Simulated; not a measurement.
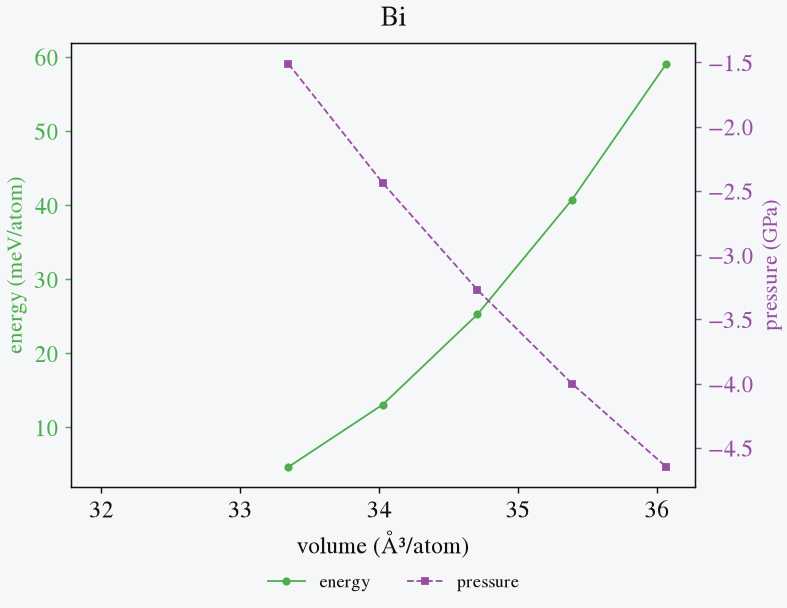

Plotted: energy and pressure against volume for Bi, space group C2/m (No. 12).

Cell as given: a = 4.689 Å, b = 4.689 Å, c = 3.359 Å, α = 106.21°, β = 106.21°, γ = 83.84°; 2 atoms.

Computed with an electronic-structure code: all-electron LAPW DFT, no spin polarisation; energies at scaled volumes of the given cell, shape and fractions fixed, counted from the fit's minimum, third-order Birch-Murnaghan fit. Level: PBEsol.

```tsv
setting	value
k mesh	6×6×9
occupations	Fermi–Dirac
smearing width	0.05 eV
potentials	all electron LAPW, scalar relativistic
program settings	basis error eV/atom 0.0005
```

The points at volume 31.98 Å³/atom and 32.66 Å³/atom are left out of the plot. What values does the calculation give there?

| volume (Å³/atom) | energy (meV/atom) | pressure (GPa) |
| --- | --- | --- |
| 31.98 | 0.89 | 0.72 |
| 32.66 | 0.40 | −0.46 |

Limits of the calculation: spin-orbit coupling left out, heavy elements; shape and atomic fractions are frozen while scaling, which makes layered, chain and framework solids too stiff.

Cost: the PBEsol equation of state behind this (2 atoms in its input) needed 17 min of wall time on one thread of Intel Xeon at 2.5 GHz (Skylake/Cascade Lake). The host was shared, and the program was a development build.
